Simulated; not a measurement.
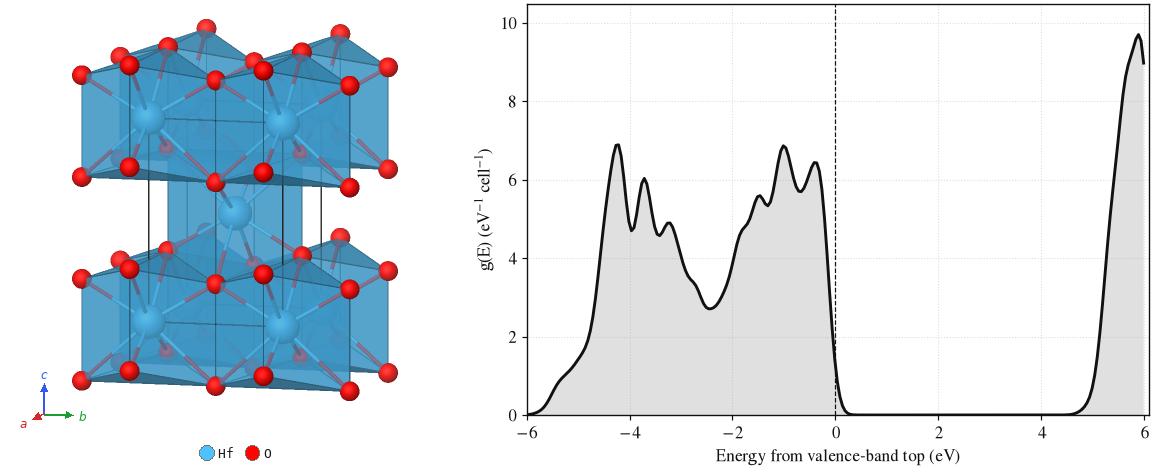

Density of states, beside the structure. Energies are counted from the top of the valence band. The curve is built from the levels of the k mesh with Gaussians 0.3 eV wide, which also blur the band edges.

System: HfO$_{2}$, space group P4_2/nmc (No. 137), 6 atoms in the cell, epitaxial (xy) strain −1.0%.

```xyz
6
Lattice="3.5409 0.0000 0.0000 0.0000 3.5409 0.0000 0.0000 0.0000 5.2282" Properties=species:S:1:pos:R:3 pbc="T T T"
Hf    1.7705    1.7705    2.6141
Hf    0.0000    0.0000    0.0000
O     0.0000    1.7705    3.6446
O     1.7705    0.0000    4.1978
O     1.7705    0.0000    1.5836
O     0.0000    1.7705    1.0305
```

Level of theory: DFT, PBE, plane waves, PAW, no spin polarisation, 8×8×6 k mesh, 420 eV cutoff, Fermi-Dirac smearing of 0.02 eV.

Metal or insulator, going by the density of states?

Answer. There is a gap; over the k points computed it is 4.74 eV (indirect; the smallest direct gap is 4.80 eV).

The cell is at 10 GPa in this functional. Spin-orbit coupling is left out, which matters for Hf.

The PBE single point behind this (6 atoms in its input) needed 3.7 s of wall time on 2 threads of AMD EPYC 7R13 (Zen 3), with a peak memory of 0.55 GiB. Launch command: `dft run input.yaml --threads 2 --pin off --max-ram 29491MiB --backend cpu --events-out ev --progress --plain --runs-dir out`. The host was shared, and the program was a development build.
